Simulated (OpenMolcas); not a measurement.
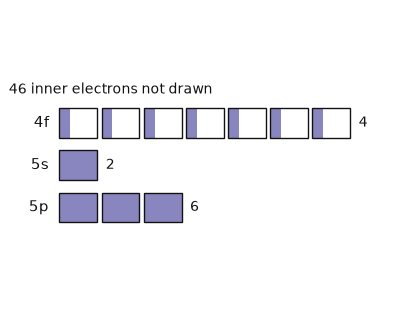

Fig. 1: The outer shells of the leading configuration of the lowest level: a box for each of the 2l + 1 orbitals, shaded by the share of the shell that is filled, with the electron count at the right.

# Multiconfigurational calculation for Pm³⁺ (part 1 of 2)

Pm³⁺, among 8 point charges of −1.5 e at 2.97 Å, cube (Oh), whose field is part of the energies. Computed at this level: state-averaged CASSCF, active space 4 electrons in the shell 4f, basis ANO-RCC-VDZP, DKH2 scalar Hamiltonian, spin-orbit coupling by RASSI with atomic mean-field integrals (OpenMolcas).

**The program's output (extracts)**
```
--- SEWARD ---
Basis set label: PM.ANO-RCC...7S6P4D2F1G.

      Electronic valence basis set:
      ------------------
      Associated Effective Charge  61.000000 au
      Associated Actual Charge     61.000000 au
      Nuclear Model: Point charge

      Shell  nPrim  nBasis  Cartesian Spherical Contaminant
         s      25       7        X
         p      22       6        X
         d      15       4                 X
         f      11       2                 X
         g       4       1                 X
                  Relativistic Douglas-Kroll-Hess integrals:
                    - DKH order of Hamiltonian: 2
                    - DKH order of Properties : 0
                  Atomic mean-field integrals
--- RASSCF ---
Wave function specifications:
      -----------------------------

      Number of closed shell electrons          54
      Number of electrons in active shells       4
      Max number of holes in RAS1 space          0
      Max nr of electrons in RAS3 space          0
      Number of inactive orbitals               27
      Number of active orbitals                  7
      Number of secondary orbitals              34
      Spin quantum number                      2.0
      State symmetry                             1
Orbital specifications:
      -----------------------

      Symmetry species                           1   2
                                                ag  au
      Frozen orbitals                            0   0
      Inactive orbitals                         15  12
      Active orbitals                            0   7
      RAS1 orbitals                              0   0
      RAS2 orbitals                              0   7
      RAS3 orbitals                              0   0
      Secondary orbitals                        21  13
      Deleted orbitals                           0   0
      Number of basis functions                 36  32
      Number of CSFs                            35
      Number of root(s) required                35
      Iter CI   SX   CI       RASSCF       Energy    max ROT     max BLB   max BLB  Level Ln srch  Step   QN
          iter iter root      energy       change     param      element    value   shift minimum  type update
 Nr of preliminary CI iterations:   1
      Total energies have been shifted. Add               -10000.00 au
        1   1    7    0   -17.09826350    0.00E+00  -1.06E-01*  10  23 2 -2.84E-01*  0.02   0.00    SX    NO
        2   1    8    0   -17.20962612   -1.11E-01* -6.52E-02   14  22 1 -1.32E-01*  0.43   0.00    SX    NO
        3   1    7    0   -17.23677997   -2.72E-02* -2.81E-02   10  18 1  5.86E-02*  0.24   0.00    SX    NO
        4   1    7    0   -17.24123912   -4.46E-03* -1.62E-02   14  22 1 -3.04E-02*  0.33   0.00    SX    NO
        5   1    7    0   -17.24265198   -1.41E-03*  5.24E-03   11  19 1  1.61E-02*  0.28   0.66    QN   YES
        6   1    6    0   -17.24315333   -5.01E-04*  3.20E-04    7  23 2  4.02E-04*  0.30   1.02    QN   YES
        7   1    5    0   -17.24315363   -2.94E-07*  1.54E-04   10  20 2  7.82E-05   0.30   0.90    QN   YES
        8   1    5    0   -17.24315366   -3.46E-08*  2.32E-05    9  25 2 -3.73E-05   0.30   0.88    QN   YES
        9   1    4    0   -17.24315366   -2.62E-09   3.03E-06   12  16 2 -5.32E-06   0.30   1.10    QN   YES
      Convergence after  9 iterations
       10   1    4    0   -17.24315367   -8.73E-11   3.03E-06   12  16 2 -1.75E-06   0.30   1.10    QN   YES
      Natural orbitals and occupation numbers for root  1
      sym 2:   0.877354   0.270086   0.761049   0.575944   0.284416   0.715807   0.515343
      Natural orbitals and occupation numbers for root  2
      sym 2:   0.313774   0.270086   0.534432   0.520174   0.902273   0.674684   0.784577
      Natural orbitals and occupation numbers for root  3
      sym 2:   0.937914   0.121969   0.878058   0.405169   0.464421   0.535595   0.656875
::    RASSCF root number  1 Total energy: -10017.31257669
::    RASSCF root number  2 Total energy: -10017.31257669
::    RASSCF root number  3 Total energy: -10017.31254841
::    RASSCF root number  4 Total energy: -10017.31254841
::    RASSCF root number  5 Total energy: -10017.31254841
::    RASSCF root number  6 Total energy: -10017.31231243
::    RASSCF root number  7 Total energy: -10017.31222013
::    RASSCF root number  8 Total energy: -10017.31222013
::    RASSCF root number  9 Total energy: -10017.31222013
::    RASSCF root number 10 Total energy: -10017.31215259
::    RASSCF root number 11 Total energy: -10017.31215259
::    RASSCF root number 12 Total energy: -10017.31215259
::    RASSCF root number 13 Total energy: -10017.31209182
::    RASSCF root number 14 Total energy: -10017.24332895
::    RASSCF root number 15 Total energy: -10017.24332895
::    RASSCF root number 16 Total energy: -10017.24332895
::    RASSCF root number 17 Total energy: -10017.24316136
::    RASSCF root number 18 Total energy: -10017.24312093
::    RASSCF root number 19 Total energy: -10017.24312093
::    RASSCF root number 20 Total energy: -10017.24312093
::    RASSCF root number 21 Total energy: -10017.24272549
::    RASSCF root number 22 Total energy: -10017.20404919
::    RASSCF root number 23 Total energy: -10017.20404919
::    RASSCF root number 24 Total energy: -10017.20404919
::    RASSCF root number 25 Total energy: -10017.20350064
::    RASSCF root number 26 Total energy: -10017.20350064
::    RASSCF root number 27 Total energy: -10017.20339856
::    RASSCF root number 28 Total energy: -10017.20339856
::    RASSCF root number 29 Total energy: -10017.20339856
::    RASSCF root number 30 Total energy: -10017.20325013
--- RASSCF ---
Wave function specifications:
      -----------------------------

      Number of closed shell electrons          54
      Number of electrons in active shells       4
      Max number of holes in RAS1 space          0
      Max nr of electrons in RAS3 space          0
      Number of inactive orbitals               27
      Number of active orbitals                  7
      Number of secondary orbitals              34
      Spin quantum number                      1.0
      State symmetry                             1
Orbital specifications:
      -----------------------

      Symmetry species                           1   2
                                                ag  au
      Frozen orbitals                            0   0
      Inactive orbitals                         15  12
      Active orbitals                            0   7
      RAS1 orbitals                              0   0
      RAS2 orbitals                              0   7
      RAS3 orbitals                              0   0
      Secondary orbitals                        21  13
      Deleted orbitals                           0   0
      Number of basis functions                 36  32
      Number of CSFs                           210
      Number of root(s) required               162
      Iter CI   SX   CI       RASSCF       Energy    max ROT     max BLB   max BLB  Level Ln srch  Step   QN
          iter iter root      energy       change     param      element    value   shift minimum  type update
 Nr of preliminary CI iterations:   1
        1   1    0    0-10017.14898745    0.00E+00   0.00E+00   16  29 2 -7.91E-03*  0.00   0.00    SX    NO
      Natural orbitals and occupation numbers for root  1
      sym 2:   0.558459   0.561746   0.562902   0.597322   0.572406   0.559592   0.587573
      Natural orbitals and occupation numbers for root  2
      sym 2:   0.559707   0.558485   0.562981   0.597379   0.561780   0.587087   0.572580
      Natural orbitals and occupation numbers for root  3
      sym 2:   0.578501   0.566404   0.595796   0.569423   0.566972   0.561603   0.561301
::    RASSCF root number  1 Total energy: -10017.22982591
::    RASSCF root number  2 Total energy: -10017.22982591
::    RASSCF root number  3 Total energy: -10017.22982591
::    RASSCF root number  4 Total energy: -10017.22981007
::    RASSCF root number  5 Total energy: -10017.22981007
::    RASSCF root number  6 Total energy: -10017.22979917
::    RASSCF root number  7 Total energy: -10017.22979917
::    RASSCF root number  8 Total energy: -10017.22979917
::    RASSCF root number  9 Total energy: -10017.22977885
::    RASSCF root number 10 Total energy: -10017.22972612
::    RASSCF root number 11 Total energy: -10017.22972612
::    RASSCF root number 12 Total energy: -10017.22972612
::    RASSCF root number 13 Total energy: -10017.22972003
::    RASSCF root number 14 Total energy: -10017.22972003
::    RASSCF root number 15 Total energy: -10017.22972003
::    RASSCF root number 16 Total energy: -10017.20708086
::    RASSCF root number 17 Total energy: -10017.20708086
::    RASSCF root number 18 Total energy: -10017.20708086
::    RASSCF root number 19 Total energy: -10017.20689537
::    RASSCF root number 20 Total energy: -10017.20689537
::    RASSCF root number 21 Total energy: -10017.20689537
::    RASSCF root number 22 Total energy: -10017.20655713
::    RASSCF root number 23 Total energy: -10017.20655713
::    RASSCF root number 24 Total energy: -10017.20647303
::    RASSCF root number 25 Total energy: -10017.20647303
::    RASSCF root number 26 Total energy: -10017.20647303
::    RASSCF root number 27 Total energy: -10017.19833852
::    RASSCF root number 28 Total energy: -10017.19819187
::    RASSCF root number 29 Total energy: -10017.19819187
::    RASSCF root number 30 Total energy: -10017.19819187
--- RASSCF ---
Wave function specifications:
      -----------------------------

      Number of closed shell electrons          54
      Number of electrons in active shells       4
      Max number of holes in RAS1 space          0
      Max nr of electrons in RAS3 space          0
      Number of inactive orbitals               27
      Number of active orbitals                  7
      Number of secondary orbitals              34
      Spin quantum number                      0.0
      State symmetry                             1
Orbital specifications:
      -----------------------

      Symmetry species                           1   2
                                                ag  au
      Frozen orbitals                            0   0
      Inactive orbitals                         15  12
      Active orbitals                            0   7
      RAS1 orbitals                              0   0
      RAS2 orbitals                              0   7
      RAS3 orbitals                              0   0
      Secondary orbitals                        21  13
      Deleted orbitals                           0   0
      Number of basis functions                 36  32
      Number of CSFs                           196
      Number of root(s) required               162
      Iter CI   SX   CI       RASSCF       Energy    max ROT     max BLB   max BLB  Level Ln srch  Step   QN
          iter iter root      energy       change     param      element    value   shift minimum  type update
 Nr of preliminary CI iterations:   1
        1   1    0    0-10017.07918067    0.00E+00   0.00E+00   16  29 2 -1.35E-02*  0.00   0.00    SX    NO
      Natural orbitals and occupation numbers for root  1
      sym 2:   0.813626   0.296945   0.534424   0.571454   0.251938   0.827875   0.703738
      Natural orbitals and occupation numbers for root  2
      sym 2:   0.750066   0.296945   0.370587   0.333695   0.653762   0.735680   0.859265
      Natural orbitals and occupation numbers for root  3
      sym 2:   0.822228   0.301161   0.587107   0.583028   0.197129   0.823965   0.685382
::    RASSCF root number  1 Total energy: -10017.17940052
::    RASSCF root number  2 Total energy: -10017.17940052
::    RASSCF root number  3 Total energy: -10017.17939447
::    RASSCF root number  4 Total energy: -10017.17939447
::    RASSCF root number  5 Total energy: -10017.17939447
::    RASSCF root number  6 Total energy: -10017.17931770
::    RASSCF root number  7 Total energy: -10017.17930883
::    RASSCF root number  8 Total energy: -10017.17930883
::    RASSCF root number  9 Total energy: -10017.17930883
::    RASSCF root number 10 Total energy: -10017.17928351
::    RASSCF root number 11 Total energy: -10017.17928351
::    RASSCF root number 12 Total energy: -10017.17928351
::    RASSCF root number 13 Total energy: -10017.17925634
::    RASSCF root number 14 Total energy: -10017.17925634
::    RASSCF root number 15 Total energy: -10017.17921117
::    RASSCF root number 16 Total energy: -10017.17921117
::    RASSCF root number 17 Total energy: -10017.17921117
::    RASSCF root number 18 Total energy: -10017.16430921
::    RASSCF root number 19 Total energy: -10017.16430921
::    RASSCF root number 20 Total energy: -10017.16430921
::    RASSCF root number 21 Total energy: -10017.16420605
::    RASSCF root number 22 Total energy: -10017.16420605
::    RASSCF root number 23 Total energy: -10017.15321433
::    RASSCF root number 24 Total energy: -10017.15296988
::    RASSCF root number 25 Total energy: -10017.15296988
::    RASSCF root number 26 Total energy: -10017.15296988
::    RASSCF root number 27 Total energy: -10017.15279508
::    RASSCF root number 28 Total energy: -10017.15279508
::    RASSCF root number 29 Total energy: -10017.15212176
::    RASSCF root number 30 Total energy: -10017.15212176
--- RASSI ---
SPIN-FREE ENERGIES:
  (Shifted by EMIN (a.u.) =     -10017.3125766917)

 SF State       Relative EMIN(au)   Rel lowest level(eV)    D:o, cm**(-1)      L_eff

     1             0.0000000000        0.0000000000              0.0000         6.0
     2             0.0000000000        0.0000000000              0.0000         6.0
     3             0.0000282809        0.0007695617              6.2069         6.0
     4             0.0000282809        0.0007695617              6.2069         6.0
     5             0.0000282809        0.0007695617              6.2069         6.0
     6             0.0002642648        0.0071910103             57.9994         6.0
     7             0.0003565606        0.0097025083             78.2560         6.0
     8             0.0003565606        0.0097025083             78.2560         6.0
     9             0.0003565606        0.0097025083             78.2560         6.0
    10             0.0004241022        0.0115404079             93.0797         6.0
    11             0.0004241022        0.0115404079             93.0797         6.0
    12             0.0004241022        0.0115404079             93.0797         6.0
    13             0.0004848741        0.0131940973            106.4176         6.0
    14             0.0692477404        1.8843270096          15198.1223         3.0
    15             0.0692477404        1.8843270096          15198.1223         3.0
    16             0.0692477404        1.8843270096          15198.1223         3.0
    17             0.0694153298        1.8888873518          15234.9039         0.0
    18             0.0694557591        1.8899874875          15243.7771         3.0
    19             0.0694557591        1.8899874875          15243.7771         3.0
    20             0.0694557591        1.8899874875          15243.7771         3.0
    21             0.0698511981        1.9007479321          15330.5660         3.0
    34             0.0827507813        2.2517634718          18161.6972         7.0
    35             0.0827507813        2.2517634718          18161.6972         7.0
    36             0.0827507813        2.2517634718          18161.6972         7.0
    37             0.0827666211        2.2521944948          18165.1737         7.0
    38             0.0827666211        2.2521944948          18165.1737         7.0
    39             0.0827775235        2.2524911652          18167.5665         7.0
    40             0.0827775235        2.2524911652          18167.5665         7.0
    41             0.0827775235        2.2524911652          18167.5665         7.0
    42             0.0827978368        2.2530439179          18172.0247         7.0
    43             0.0828505673        2.2544787863          18183.5977         7.0
    44             0.0828505673        2.2544787863          18183.5977         7.0
    45             0.0828505673        2.2544787863          18183.5977         7.0
    46             0.0828566582        2.2546445306          18184.9345         7.0
    47             0.0828566582        2.2546445306          18184.9345         7.0
    48             0.0828566582        2.2546445306          18184.9345         7.0
    49             0.1054958293        2.8706877582          23153.6582         5.0
    50             0.1054958293        2.8706877582          23153.6582         5.0
    51             0.1054958293        2.8706877582          23153.6582         5.0
    52             0.1056813259        2.8757353772          23194.3700         5.0
Eigenvalues of complex Hamiltonian:
   -----------------------------------
  (Shifted by EMIN (a.u.) =     -10017.3125766917)

 SO State       Relative EMIN(au)   Rel lowest level(eV)    D:o, cm**(-1)     J-value

     1            -0.0198472922        0.0000000000              0.0000         3.2
     2            -0.0197063421        0.0038354475             30.9350         3.8
     3            -0.0197063421        0.0038354474             30.9350         1.8
     4            -0.0197063421        0.0038354474             30.9350         3.6
     5            -0.0196030293        0.0066467313             53.6095         3.5
     6            -0.0196030293        0.0066467313             53.6095         2.8
     7            -0.0194767030        0.0100842467             81.3349         3.4
     8            -0.0194767030        0.0100842467             81.3349         3.0
     9            -0.0194767030        0.0100842467             81.3349         3.2
    10            -0.0124945086        0.2000794336           1613.7495         3.5
    11            -0.0124945086        0.2000794337           1613.7495         3.5
    12            -0.0124945086        0.2000794337           1613.7495         4.9
    13            -0.0124883076        0.2002481710           1615.1104         3.8
    14            -0.0124883076        0.2002481710           1615.1104         3.7
    15            -0.0124883076        0.2002481710           1615.1104         4.5
    16            -0.0123697315        0.2034747912           1641.1349         3.8
    17            -0.0123697315        0.2034747913           1641.1349         4.2
    18            -0.0123592461        0.2037601131           1643.4361         3.6
    19            -0.0123592461        0.2037601131           1643.4361         4.2
    20            -0.0123592461        0.2037601131           1643.4361         4.2
    21            -0.0045093408        0.4173669206           3366.2912         4.8
    22            -0.0045089135        0.4173785457           3366.3850         4.2
    23            -0.0045089135        0.4173785458           3366.3850         5.7
    24            -0.0045089135        0.4173785457           3366.3850         4.4
    25            -0.0045086885        0.4173846690           3366.4344         4.3
    26            -0.0045086885        0.4173846692           3366.4344         5.3
    27            -0.0043979329        0.4203984829           3390.7424         4.5
    28            -0.0043979329        0.4203984829           3390.7424         4.4
    29            -0.0043979329        0.4203984829           3390.7424         5.5
    30            -0.0043842907        0.4207697048           3393.7365         4.9
    31            -0.0043842907        0.4207697048           3393.7365         4.7
    32            -0.0043842907        0.4207697049           3393.7365         4.9
    33            -0.0043662831        0.4212597183           3397.6888         4.8
    34             0.0039945735        0.6487702166           5232.6847         5.4
    35             0.0039945735        0.6487702166           5232.6847         6.5
    36             0.0039945735        0.6487702165           5232.6847         4.9
    37             0.0040107503        0.6492104079           5236.2351         5.7
    38             0.0040107503        0.6492104079           5236.2351         6.0
    39             0.0040107503        0.6492104079           5236.2351         5.2
    40             0.0041048189        0.6517701467           5256.8808         5.6
```

(Continued in part 2.) Outcome of the run: converged.

Timing: the OpenMolcas run behind this took 75 s of wall time on one thread of Arm Neoverse V1. The command was `OMP_NUM_THREADS=1 MOLCAS_MEM=2252 MOLCAS_PROJECT=a pymolcas a.inp > a.log`. The host was shared with other jobs, which can slow a run.
